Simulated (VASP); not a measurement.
# The band structure of Nb₂CAs, by element

Nb₂CAs (space group P6₃/mmc, No. 194); a = 3.357 Å and c = 11.932 Å. An LDA calculation by VASP (10 × 10 × 3 k-points). The size of the dots shows how much of each state lies on each element, as shares of the weight projected on atoms.

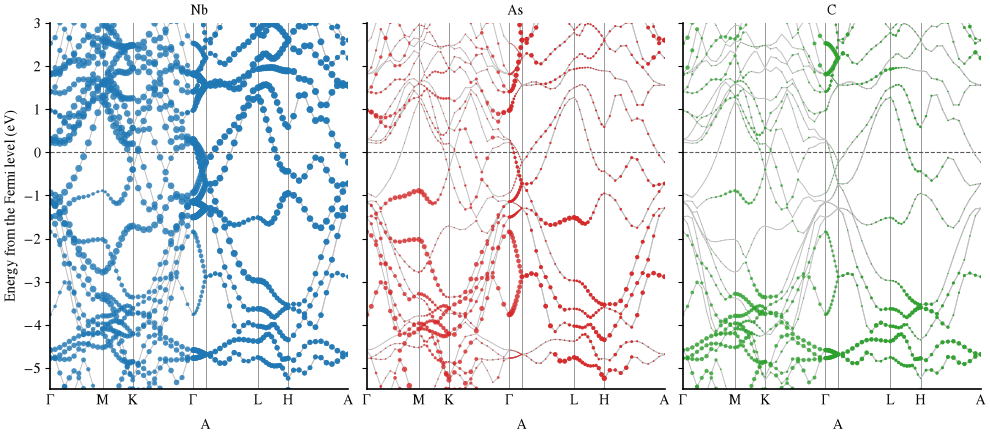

Within 0.3 eV of the Fermi level the states on these lines have 90 % of their weight on Nb, 7 % on As and 3 % on C. The run leaves out spin–orbit coupling, which splits some of these bands by up to a few tenths of an eV. The structure is taken as given: this run doesn't tell whether it is the form that the compound takes at room conditions.

Cost of the run (VASP, SCF and bands, LDA, Nb2AsC, 8 atoms, k-mesh 10×10×3, cutoff 520 eV): 1.7 min of wall time on 8 MPI ranks of Intel Xeon 6975P-C (Granite Rapids), shared host.
